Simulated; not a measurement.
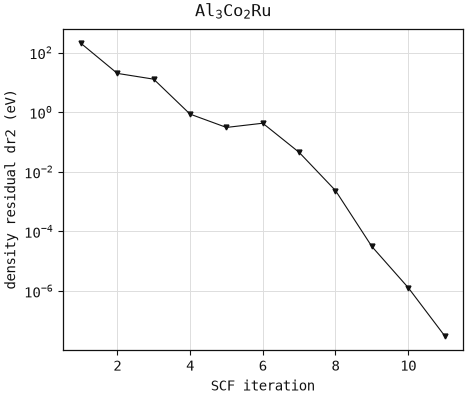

The plot shows the SCF iterations of a calculation: density residual dr2.

Al₃Co₂Ru (6 atoms in the cell), run with an electronic-structure code.

```
crystal:
  lattice:
    - [4.1911901108, 0.0, 0.0]
    - [-2.0955950554, 3.6296771081, 0.0]
    - [0.0, 0.0, 5.1435435757]
  atoms:
    - { symbol: Al, position: [0.3333333333, 0.6666666667, 0.326153533] }
    - { symbol: Al, position: [0.6666666667, 0.3333333333, 0.673846467] }
    - { symbol: Al, position: [0.0, 0.0, 0.0] }
    - { symbol: Co, position: [0.3333333333, 0.6666666667, 0.8367227614] }
    - { symbol: Co, position: [0.6666666667, 0.3333333333, 0.1632772386] }
    - { symbol: Ru, position: [0.0, 0.0, 0.5] }
basis:
  ecutwfc: 420
kpoints:
  mp_grid: { grid: [12, 12, 8] }
hamiltonian:
  xc: pbe
  hubbard: { sites: [{ species: Co, l: d, u_eff: 40.0 }] }
scf:
  occupations: { method: gaussian, width: 0.1 }
  max_iter: 80
output:
  forces: true
  eigenvalues: true
  stress: true
```

Command:
```bash
dft run input.yaml --threads 1 --pin off --max-ram 2560MiB --backend cpu --events-out ev --progress --plain --runs-dir out
```

How did this run end?

Answer. It converged, after 11 iterations. The residual falls almost steadily, with no more than small rises or pauses.

What is the residual at the start and at the end?

Answer. It starts near 200 and ends near 3 × 10⁻⁸ eV.

Is anything amiss with this input?

Answer. The input holds a fault (an enormous or negative U). The SCF closed all the same, which doesn't make the results meaningful for the real system.

Run time: the run behind this (6 atoms in its input) took 36 s on one thread of Intel Xeon at 2.7 GHz, with a peak memory of 0.84 GiB. The host was shared, and the program was a development build.
